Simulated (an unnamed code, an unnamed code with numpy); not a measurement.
# BAs: the band gap under zero-point and thermal motion, part 3 of 4

Aim: by how much do lattice vibrations shift the gap of BAs at 0 K and on heating?

unnamed code; DFT LDA, scalar-relativistic, plane waves, PAW.

So far, gap on the ground-state mesh (eV): step 2 (run at the given cell) 1.13; step 3 (effective masses) 1.13; step 6 (frozen phonon, amplitude 0.15743 amu½ Å) 0.747; step 9 (phonons, k-mesh 10×10×10, q mesh 2×2×2) 1.13. Also highest frequency (cm⁻¹): step 9 718.

### 10. The crystal at rest, 16 atoms

System of this step: BAs. It takes space group F-43m (No. 216, cubic). Conventional cell: a = 4.777 Å, b = 4.777 Å, c = 4.777 Å, α = 90.00°, β = 90.00°, γ = 90.00°. B has 4 As at 2.07 Å nearest. As has 4 B at 2.07 Å nearest. Farther neighbours are not listed.

The input, input.yaml:

```yaml
crystal:
  lattice:
    - [0.0, 4.777, 4.777]
    - [4.777, 0.0, 4.777]
    - [4.777, 4.777, 0.0]
  atoms:
    - { symbol: B, position: [0.0, 0.0, 0.0] }
    - { symbol: B, position: [0.5, 0.0, 0.0] }
    - { symbol: B, position: [0.0, 0.5, 0.0] }
    - { symbol: B, position: [0.5, 0.5, 0.0] }
    - { symbol: B, position: [0.0, 0.0, 0.5] }
    - { symbol: B, position: [0.5, 0.0, 0.5] }
    - { symbol: B, position: [0.0, 0.5, 0.5] }
    - { symbol: B, position: [0.5, 0.5, 0.5] }
    - { symbol: As, position: [0.375, 0.375, 0.375] }
    - { symbol: As, position: [0.875, 0.375, 0.375] }
    - { symbol: As, position: [0.375, 0.875, 0.375] }
    - { symbol: As, position: [0.875, 0.875, 0.375] }
    - { symbol: As, position: [0.375, 0.375, 0.875] }
    - { symbol: As, position: [0.875, 0.375, 0.875] }
    - { symbol: As, position: [0.375, 0.875, 0.875] }
    - { symbol: As, position: [0.875, 0.875, 0.875] }
kpoints:
  mp_grid: { grid: [3, 3, 3] }
hamiltonian:
  xc: lda
scf:
  occupations: { method: gaussian, width: 0.01 }
  n_extra_bands: 8
output:
  stress: true
  eigenvalues: true
  eigenstates:
    kpoints:
      - [0.0, 0.0, 0.0]
      - [0.0, 0.800578082, 0.800578082]
      - [0.800578082, 0.0, 0.800578082]
      - [0.800578082, 0.800578082, 0.0]
```

Command:

```console
$ dft run input.yaml --threads 8 --pin off --max-ram 16384MiB --backend cpu --events-out ev --progress --plain --runs-dir out
```

Numbers of over 12 decimals in the logs are rounded to 6 here.

What it wrote:

```text
[...]
Crystal: 16 atoms, lattice volume = 218.020 Å³
Basis set: ecut = 420 eV, 4279 PW (Γ)
Bands: 80, of which v1, the nominal top of the filled ones, is band 72 counted from 1 (71 counted from 0)
Symmetry: 192 space group operations
[...]
k-points: 4 of 27 (time reversal used)
[...]
--- Band table (eV) ---
  k-point 0: bands = [... 68 lower, 9.0314, 10.8467, 10.8467, 10.8467, 12.1828, 12.1828, 12.1828, 12.2733, ... 4 higher]
  k-point 1: bands = [... 68 lower, 9.3357, 9.3357, 10.1668, 10.1668, 12.6303, 12.6303, 12.6303, 13.6827, ... 4 higher]
  k-point 2: bands = [... 68 lower, 8.9198, 8.9198, 9.1388, 9.1388, 12.0745, 13.0457, 13.9206, 14.3393, ... 4 higher]
  k-point 3: bands = [... 68 lower, 8.2252, 8.3369, 8.3369, 9.9589, 13.2810, 13.5316, 13.5316, 14.5770, ... 4 higher]
[key lines of the parts left out:]
SCF converged after 7 iterations
Free energy (F): -39388.002537 eV
Fermi energy:    11.460562 eV
P = ⅓ Tr σ = -3.8955 GPa (-38.955 kbar)
```

Elapsed: 2.8 s, on 8 threads of Intel Xeon at 2.70GHz, shared host; peak memory 0.74 GiB.

From the run's Fermi level; bands 1 to 72 are filled. Levels at the listed points:

```tsv
k1	k2	k3	band 70 (eV)	band 71 (eV)	band 72 (eV)	band 73 (eV)	band 74 (eV)	band 75 (eV)
0	0	0	-0.6139	-0.6139	-0.6139	0.7222	0.7222	0.7222
0	0.8006	0.8006	-1.597	-1.442	-1.442	0.5118	1.58	1.771
0.8006	0	0.8006	-1.597	-1.442	-1.442	0.5118	1.58	1.771
0.8006	0.8006	0	-1.597	-1.442	-1.442	0.5118	1.58	1.771
```

The run ends at a pressure of -3.90 GPa.

### 11. Thermal line, sign 1

All modes are displaced at once by their r.m.s. amplitudes at 0 K with random signs.

input.yaml, the sections that differ from step 10:

```yaml
crystal:
  lattice:
    - [0.0, 4.777, 4.777]
    - [4.777, 0.0, 4.777]
    - [4.777, 4.777, 0.0]
  atoms:
    - { symbol: B, position: [0.0048491962, 0.0043419518, 0.0011068812] }
    - { symbol: B, position: [0.4992171984, -0.0082353166, -0.0022913451] }
    - { symbol: B, position: [-0.0134704816, 0.511279015, 0.021837798] }
    - { symbol: B, position: [0.4919719712, 0.5096358064, 0.0005024552] }
    - { symbol: B, position: [0.0135717249, -0.0106073396, 0.5093875475] }
    - { symbol: B, position: [0.5075695863, -0.0151525619, 0.5044486566] }
    - { symbol: B, position: [0.0042388975, 0.4913552325, 0.5021888818] }
    - { symbol: B, position: [0.4863707984, 0.4991877659, 0.5017647067] }
    - { symbol: As, position: [0.383967756, 0.3804612979, 0.3664534557] }
    - { symbol: As, position: [0.8748391055, 0.3653172779, 0.3808399642] }
    - { symbol: As, position: [0.3733717246, 0.8704197898, 0.3788769379] }
    - { symbol: As, position: [0.8762614489, 0.8736686405, 0.3725766421] }
    - { symbol: As, position: [0.3700963453, 0.3736800186, 0.8750802875] }
    - { symbol: As, position: [0.8710538227, 0.3792854678, 0.8849118041] }
    - { symbol: As, position: [0.3812586915, 0.877863854, 0.8621491356] }
    - { symbol: As, position: [0.8699707994, 0.8819289682, 0.8734925418] }
# kpoints, hamiltonian, scf, output: as in step 10
```

What it wrote:

```text
[...]
Crystal: 16 atoms, lattice volume = 218.020 Å³
Basis set: ecut = 420 eV, 4279 PW (Γ)
Bands: 80, of which v1, the nominal top of the filled ones, is band 72 counted from 1 (71 counted from 0)
Symmetry: 1 space group operations
[...]
k-points: 14 of 27 (time reversal used)
[...]
SCF iter   1: F=—  HF=-39387.415057 eV  |F-HF|=—  |Δ(HF+E_count)|=         —  Δρ=6.90e-3  dr2=1.02e-1  ethr=1.77e-3  ⟨swp⟩=6.9  Hψ=4490  notcnv=0
[...]
SCF iter   7: F=-39387.377085 eV  HF=-39387.377085 eV  |F-HF|=1.20e-8  |Δ(HF+E_count)|=   3.94e-8  Δρ=1.98e-6  dr2=1.07e-8  ethr=6.94e-11  ⟨swp⟩=8.7  Hψ=4969  notcnv=0
SCF 1 converged in 7 iterations: F = -39387.377085 eV  dr2 = 1.07e-8
[...]
SCF converged after 7 iterations
Free energy (F): -39387.377085 eV
[...]
Internal energy: -39387.377085 eV  (E = F + TS)
E sigma→0 (E₀):  -39387.377085 eV
Fermi energy:    11.477104 eV
[...]
--- Stress (GPa, compression-positive) ---
       -3.312403       0.782012      -0.852066
        0.782012      -3.254153      -0.528932
       -0.852066      -0.528932      -3.200159
  P = ⅓ Tr σ = -3.2556 GPa (-32.556 kbar)
--- Band table (eV; the first three rows and the last of 14) ---
  k-point 0: bands = [... 68 lower, 9.2622, 10.6373, 10.9967, 11.0216, 11.9326, 12.0545, 12.2021, 12.2398, ... 4 higher]
  k-point 1: bands = [... 68 lower, 9.3730, 9.4194, 10.2661, 10.2998, 12.5436, 12.6164, 12.7312, 13.6435, ... 4 higher]
  k-point 2: bands = [... 68 lower, 9.1637, 9.4287, 10.0708, 10.3420, 12.4033, 12.5951, 12.6595, 13.5650, ... 4 higher]
  k-point 13: bands = [... 68 lower, 8.3098, 8.4142, 8.5007, 9.9247, 13.1603, 13.3332, 13.5851, 14.3897, ... 4 higher]
```

Run time: 6.3 s. Hardware: 8 threads; peak memory 1 GiB.

Numbers from this step:

- free energy: -39387.3771 eV
- pressure: -3.256 GPa
- energy per atom: -2461.7111 eV

From the run's Fermi level; bands 1 to 72 are filled. Levels at the listed points:

```tsv
k1	k2	k3	band 70 (eV)	band 71 (eV)	band 72 (eV)	band 73 (eV)	band 74 (eV)	band 75 (eV)
0	0	0	-0.8398	-0.4804	-0.4555	0.4555	0.5774	0.725
0	0.8006	0.8006	-1.673	-1.381	-1.33	0.4479	1.403	1.55
0.8006	0	0.8006	-1.666	-1.38	-1.322	0.4508	1.395	1.597
0.8006	0.8006	0	-1.69	-1.372	-1.331	0.4547	1.417	1.554
```

The run ends at a pressure of -3.26 GPa.

### 12. Thermal line, sign -1

The mirror configuration, which cancels the odd orders.

input.yaml, the sections that differ from step 11:

```yaml
crystal:
  lattice:
    - [0.0, 4.777, 4.777]
    - [4.777, 0.0, 4.777]
    - [4.777, 4.777, 0.0]
  atoms:
    - { symbol: B, position: [-0.0048491962, -0.0043419518, -0.0011068812] }
    - { symbol: B, position: [0.5007828016, 0.0082353166, 0.0022913451] }
    - { symbol: B, position: [0.0134704816, 0.488720985, -0.021837798] }
    - { symbol: B, position: [0.5080280288, 0.4903641936, -0.0005024552] }
    - { symbol: B, position: [-0.0135717249, 0.0106073396, 0.4906124525] }
    - { symbol: B, position: [0.4924304137, 0.0151525619, 0.4955513434] }
    - { symbol: B, position: [-0.0042388975, 0.5086447675, 0.4978111182] }
    - { symbol: B, position: [0.5136292016, 0.5008122341, 0.4982352933] }
    - { symbol: As, position: [0.366032244, 0.3695387021, 0.3835465443] }
    - { symbol: As, position: [0.8751608945, 0.3846827221, 0.3691600358] }
    - { symbol: As, position: [0.3766282754, 0.8795802102, 0.3711230621] }
    - { symbol: As, position: [0.8737385511, 0.8763313595, 0.3774233579] }
    - { symbol: As, position: [0.3799036547, 0.3763199814, 0.8749197125] }
    - { symbol: As, position: [0.8789461773, 0.3707145322, 0.8650881959] }
    - { symbol: As, position: [0.3687413085, 0.872136146, 0.8878508644] }
    - { symbol: As, position: [0.8800292006, 0.8680710318, 0.8765074582] }
# kpoints, hamiltonian, scf, output: as in step 11
```

What it wrote:

```text
[...]
Crystal: 16 atoms, lattice volume = 218.020 Å³
Basis set: ecut = 420 eV, 4279 PW (Γ)
Bands: 80, of which v1, the nominal top of the filled ones, is band 72 counted from 1 (71 counted from 0)
Symmetry: 1 space group operations
[...]
k-points: 14 of 27 (time reversal used)
[...]
k-point 0: bands = [... 68 lower, 9.4168, 10.7147, 10.8264, 11.1185, 11.9420, 12.1015, 12.1803, 12.1975, ... 4 higher]
  k-point 1: bands = [... 68 lower, 9.3038, 9.3518, 10.0985, 10.1892, 12.4187, 12.5207, 12.6258, 13.5680, ... 4 higher]
  k-point 2: bands = [... 68 lower, 9.2138, 9.4570, 10.1496, 10.3782, 12.4906, 12.5480, 12.7694, 13.6049, ... 4 higher]
  k-point 13: bands = [... 68 lower, 8.2386, 8.2833, 8.6524, 10.0729, 13.2359, 13.4378, 13.6017, 14.4187, ... 4 higher]
[key lines of the parts left out:]
SCF converged after 7 iterations
Free energy (F): -39387.371026 eV
Fermi energy:    11.530275 eV
P = ⅓ Tr σ = -3.2346 GPa (-32.346 kbar)
```

Run time: 5.8 s. Hardware: 8 threads; peak memory 1 GiB.

Numbers from this step:

| Quantity | Value |
| --- | --- |
| free energy | -39387.3710 eV |
| pressure | -3.235 GPa |
| energy per atom | -2461.7107 eV |

The run ends at a pressure of -3.23 GPa.

### 13. The gap's renormalisation, supercell 2×2×2, supercell k mesh 3×3×3

Each thermal configuration displaces all atoms of the supercell along all modes at once, with r.m.s. amplitudes and random signs, and is paired with its mirror image. A pair's edges are averaged and taken against the cell at rest. The pairs give the spread. Only the first pair of displaced runs is shown.

This step: DFT LDA, scalar-relativistic, plane waves, PAW (unnamed code with numpy post-processing).

This step gave:

| Item | Value |
| --- | --- |
| gap at rest | 1.126 eV |
| modes left out | 0 |
| atoms | 16 |
| zero point renormalisation | -78.9 meV |
| Fröhlich term left out | -1.1 meV at 0 K: isotropic Froehlich term of the waves longer than the supercell, not in the shifts above |

Fixed cell; edges from the mean electrostatic potential; means over the degenerate sets; no Froehlich term for waves longer than the supercell; rows above 0 K are left out, by a rule for cells under 30 atoms. Renormalisation, by row:

```tsv
T (K)	pairs of lines	gap shift (meV)	standard error (meV)	valence edge (meV)	conduction edge (meV)	potential energy (meV/atom)	harmonic value (meV/atom)	pressure change (GPa)
0	6	-78.9	3.1	34.4	-44.5	39.39	39.33	0.69
```

### 14. Phonons, k-mesh 12×12×12, q mesh 3×3×3

This step: DFT LDA, scalar-relativistic, plane waves, PAW (unnamed code).

System of this step: BAs. It takes space group F-43m (No. 216, cubic). The conventional cell has a = 4.777 Å, b = 4.777 Å, c = 4.777 Å, α = 90.00°, β = 90.00°, γ = 90.00°. B has 4 As at 2.07 Å nearest. As has 4 B at 2.07 Å nearest. Farther neighbours are not listed.

The input, input.yaml:

```yaml
crystal:
  lattice:
    - [0.0, 2.3885, 2.3885]
    - [2.3885, 0.0, 2.3885]
    - [2.3885, 2.3885, 0.0]
  atoms:
    - { symbol: B, position: [0.0, 0.0, 0.0] }
    - { symbol: As, position: [0.75, 0.75, 0.75] }
kpoints:
  mp_grid: { grid: [12, 12, 12] }
hamiltonian:
  xc: lda
scf:
  occupations: { method: fixed }
output:
  eigenvalues: true
phonons:
  method: dfpt
  qmesh: [3, 3, 3]
  temperatures: { t_max: 1000, t_step: 50 }
  qpath:
    path:
      - [[0.0, 0.0, 0.0], [-0.5, -0.5, 0.0], [-0.375, -0.375, 0.25]]
      - [[-0.375, 0.0, 0.375], [0.0, 0.0, 0.0], [0.0, 0.0, 0.5], [-0.5, -0.25, 0.25], [-0.5, -0.5, 0.0]]
    npoints: 10
```

What it wrote:

```text
[...]
Crystal: 2 atoms, lattice volume = 27.252 Å³
Basis set: ecut = 420 eV, 531 PW (Γ), exchange–correlation on 48×48×48 points (8 copies of the dense FFT grid, shifted against one another)
Bands: 13, of which v1, the nominal top of the filled ones, is band 9 counted from 1 (8 counted from 0)
Symmetry: 24 space group operations
k-points: 72 of 1728 (time reversal used)
[...]
optical modes at Γ + LO–TO along q̂ = [0.0000, 1.0000, 0.0000]:
      ω (cm⁻¹)  modes    IR ((D/Å)²/amu)
        680.14      2             1.0250
        683.16      1             0.5125
  optical modes at Γ + LO–TO along q̂ = [0.0000, 0.0000, 1.0000]:
      ω (cm⁻¹)  modes    IR ((D/Å)²/amu)
        680.14      2             1.0250
        683.16      1             0.5125
--- Phonons (arbitrary-q DFPT): 4 irreducible q on the 3×3×3 mesh ---
[...]
interpolated dispersion: 63 rows × 6 modes
[...]
[key lines of the parts left out:]
SCF converged after 8 iterations
Free energy (F): -4923.519503 eV
Fermi energy:    10.840423 eV
```

Run time: 41 s. Hardware: 8 threads; peak memory 1.2 GiB; 4.1 min of CPU time.

LO-TO term included. The phonon branches at the labelled points (cm⁻¹):

```tsv
point	branch 1	branch 2	branch 3	branch 4	branch 5	branch 6
Γ	0	0	0	680	680	683
X	190	190	310	602	602	714
U	187	241	283	607	616	698
jump to K	187	241	283	607	616	698
Γ	0	0	0	680	680	683
L	140	140	301	650	650	687
W	212	248	265	601	623	692
X	190	190	310	602	602	714
```

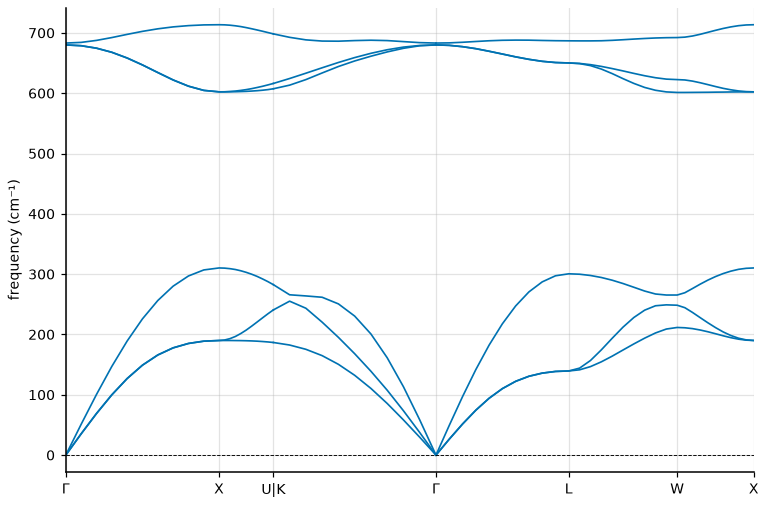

Phonon branches along the path.

On this path the spectrum ends at 714 cm⁻¹ (at X). No branch goes imaginary on this path.

### 15. The crystal at rest, 54 atoms

System of this step: BAs. The cell holds 54 atoms: 27 B and 27 As. Its edges and angles: a = 10.134 Å, b = 10.134 Å, c = 10.134 Å, α = 60.0°, β = 60.0°, γ = 60.0°. It derives from BAs, repeated 3×3×3.

The input, input.yaml:

```yaml
crystal:
  lattice:
    - [0.0, 7.1655, 7.1655]
    - [7.1655, 0.0, 7.1655]
    - [7.1655, 7.1655, 0.0]
  atoms:
    - { symbol: B, position: [0.0, 0.0, 0.0] }
    - { symbol: B, position: [0.3333333333, 0.0, 0.0] }
    - { symbol: B, position: [0.6666666667, 0.0, 0.0] }
    - { symbol: B, position: [0.0, 0.3333333333, 0.0] }
    - { symbol: B, position: [0.3333333333, 0.3333333333, 0.0] }
    - { symbol: B, position: [0.6666666667, 0.3333333333, 0.0] }
    - { symbol: B, position: [0.0, 0.6666666667, 0.0] }
    - { symbol: B, position: [0.3333333333, 0.6666666667, 0.0] }
    - { symbol: B, position: [0.6666666667, 0.6666666667, 0.0] }
    - { symbol: B, position: [0.0, 0.0, 0.3333333333] }
    - { symbol: B, position: [0.3333333333, 0.0, 0.3333333333] }
    - { symbol: B, position: [0.6666666667, 0.0, 0.3333333333] }
    - { symbol: B, position: [0.0, 0.3333333333, 0.3333333333] }
    - { symbol: B, position: [0.3333333333, 0.3333333333, 0.3333333333] }
    - { symbol: B, position: [0.6666666667, 0.3333333333, 0.3333333333] }
    - { symbol: B, position: [0.0, 0.6666666667, 0.3333333333] }
    - { symbol: B, position: [0.3333333333, 0.6666666667, 0.3333333333] }
    - { symbol: B, position: [0.6666666667, 0.6666666667, 0.3333333333] }
    - { symbol: B, position: [0.0, 0.0, 0.6666666667] }
    - { symbol: B, position: [0.3333333333, 0.0, 0.6666666667] }
    - { symbol: B, position: [0.6666666667, 0.0, 0.6666666667] }
    - { symbol: B, position: [0.0, 0.3333333333, 0.6666666667] }
    - { symbol: B, position: [0.3333333333, 0.3333333333, 0.6666666667] }
    - { symbol: B, position: [0.6666666667, 0.3333333333, 0.6666666667] }
    - { symbol: B, position: [0.0, 0.6666666667, 0.6666666667] }
    - { symbol: B, position: [0.3333333333, 0.6666666667, 0.6666666667] }
    - { symbol: B, position: [0.6666666667, 0.6666666667, 0.6666666667] }
    - { symbol: As, position: [0.25, 0.25, 0.25] }
    - { symbol: As, position: [0.5833333333, 0.25, 0.25] }
    - { symbol: As, position: [0.9166666667, 0.25, 0.25] }
    - { symbol: As, position: [0.25, 0.5833333333, 0.25] }
    - { symbol: As, position: [0.5833333333, 0.5833333333, 0.25] }
    - { symbol: As, position: [0.9166666667, 0.5833333333, 0.25] }
    - { symbol: As, position: [0.25, 0.9166666667, 0.25] }
    - { symbol: As, position: [0.5833333333, 0.9166666667, 0.25] }
    - { symbol: As, position: [0.9166666667, 0.9166666667, 0.25] }
    - { symbol: As, position: [0.25, 0.25, 0.5833333333] }
    - { symbol: As, position: [0.5833333333, 0.25, 0.5833333333] }
    - { symbol: As, position: [0.9166666667, 0.25, 0.5833333333] }
    - { symbol: As, position: [0.25, 0.5833333333, 0.5833333333] }
    - { symbol: As, position: [0.5833333333, 0.5833333333, 0.5833333333] }
    - { symbol: As, position: [0.9166666667, 0.5833333333, 0.5833333333] }
    - { symbol: As, position: [0.25, 0.9166666667, 0.5833333333] }
    - { symbol: As, position: [0.5833333333, 0.9166666667, 0.5833333333] }
    - { symbol: As, position: [0.9166666667, 0.9166666667, 0.5833333333] }
    - { symbol: As, position: [0.25, 0.25, 0.9166666667] }
    - { symbol: As, position: [0.5833333333, 0.25, 0.9166666667] }
    - { symbol: As, position: [0.9166666667, 0.25, 0.9166666667] }
    - { symbol: As, position: [0.25, 0.5833333333, 0.9166666667] }
    - { symbol: As, position: [0.5833333333, 0.5833333333, 0.9166666667] }
    - { symbol: As, position: [0.9166666667, 0.5833333333, 0.9166666667] }
    - { symbol: As, position: [0.25, 0.9166666667, 0.9166666667] }
    - { symbol: As, position: [0.5833333333, 0.9166666667, 0.9166666667] }
    - { symbol: As, position: [0.9166666667, 0.9166666667, 0.9166666667] }
kpoints:
  mp_grid: { grid: [2, 2, 2] }
hamiltonian:
  xc: lda
scf:
  occupations: { method: gaussian, width: 0.01 }
  n_extra_bands: 13
output:
  stress: true
  eigenvalues: true
  eigenstates:
    kpoints:
      - [0.0, 0.0, 0.0]
      - [0.0, 0.200867123, 0.200867123]
      - [0.200867123, 0.0, 0.200867123]
      - [0.200867123, 0.200867123, 0.0]
```

What it wrote:

```text
[...]
Crystal: 54 atoms, lattice volume = 735.816 Å³
Basis set: ecut = 420 eV, 14331 PW (Γ)
Bands: 256, of which v1, the nominal top of the filled ones, is band 243 counted from 1 (242 counted from 0)
Symmetry: 648 space group operations
[...]
k-points: 3 of 8
[...]
0.000000       0.000000      -3.895464
  P = ⅓ Tr σ = -3.8955 GPa (-38.955 kbar)
--- Band table (eV) ---
  k-point 0: bands = [... 239 lower, 9.3357, 10.8467, 10.8467, 10.8467, 12.0745, 12.0745, 12.0745, 12.0745, ... 9 higher]
  k-point 1: bands = [... 239 lower, 10.1668, 10.1668, 10.1668, 10.1668, 12.6302, 12.6302, 12.6302, 12.6302, ... 9 higher]
  k-point 2: bands = [... 239 lower, 9.9589, 9.9589, 9.9589, 9.9589, 12.1828, 12.2733, 13.0457, 13.0457, ... 9 higher]
[key lines of the parts left out:]
SCF converged after 7 iterations
Free energy (F): -132934.508562 eV
Fermi energy:    11.460559 eV
```

It took 25 s on 8 threads; peak memory 5.1 GiB.

From the run's Fermi level; bands 1 to 243 are filled. Levels at the listed points:

```tsv
k1	k2	k3	band 241 (eV)	band 242 (eV)	band 243 (eV)	band 244 (eV)	band 245 (eV)	band 246 (eV)
0	0	0	-0.6139	-0.6139	-0.6139	0.6139	0.6139	0.6139
0	0.2009	0.2009	-1.096	-1.044	-1.044	0.5118	0.9008	1.141
0.2009	0	0.2009	-1.096	-1.044	-1.044	0.5118	0.9008	1.141
0.2009	0.2009	0	-1.096	-1.044	-1.044	0.5118	0.9008	1.141
```

The run ends at a pressure of -3.90 GPa.

### 16. The gap's renormalisation, supercell 3×3×3, supercell k mesh 2×2×2

This step: DFT LDA, scalar-relativistic, plane waves, PAW (unnamed code with numpy post-processing).

This step gave:

| Item | Value |
| --- | --- |
| atoms | 54 |
| zero point renormalisation | -92 meV |
| Fröhlich term left out | -1 meV at 0 K: isotropic Froehlich term of the waves longer than the supercell, not in the shifts above |

Fixed cell; edges from the mean electrostatic potential; means over the degenerate sets; no Froehlich term for waves longer than the supercell. Renormalisation, by row:

```tsv
T (K)	pairs of lines	gap shift (meV)	standard error (meV)	valence edge (meV)	conduction edge (meV)	potential energy (meV/atom)	harmonic value (meV/atom)	pressure change (GPa)
0	4	-92	3.3	38.7	-53.3	39.93	39.79	0.72
300	4	-103.4	5	39.8	-63.6	53.49	53.51	0.81
600	4	-147.2	7.7	52.7	-94.4	84.31	84.62	1.17
```

[end of part 3 of 4]

[Launcher and loader lines and one remark on files are left out of these logs.]

[Logs are printed without paths, hosts, clocks, repeated set-up lines and the standing remarks that a program may print on its own settings, such as how far it seeks lower states.]

[Hosts, paths, dates, database ids (printed as entryN), source tags and the programs' standing remarks are cut or masked in the printed files.]
